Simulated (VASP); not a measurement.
# Atomic motion in the optical modes of SiO₂

Quartz (SiO₂, space group P3₁21, No. 152); a = 4.926 Å and c = 5.423 Å. Drawn are two of the zone-centre modes. The arrows give direction and relative size of each atom's displacement. Modes computed with r²SCAN in VASP, at the computed lattice constants.

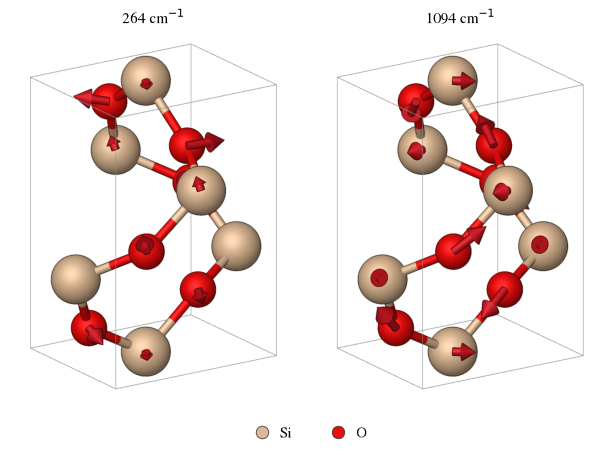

- The mode at 264 cm⁻¹ is twofold, so the motion can also point elsewhere; in it O has 90 % of the kinetic energy.
- The mode at 1094 cm⁻¹: O has 78 % of the kinetic energy.

Run time: 13 min on 16 MPI ranks of Intel Xeon Platinum 8488C (Sapphire Rapids), shared host (VASP, finite displacements, r2SCAN, SiO2, 9 atoms, k-mesh 6×6×4, cutoff 520 eV).
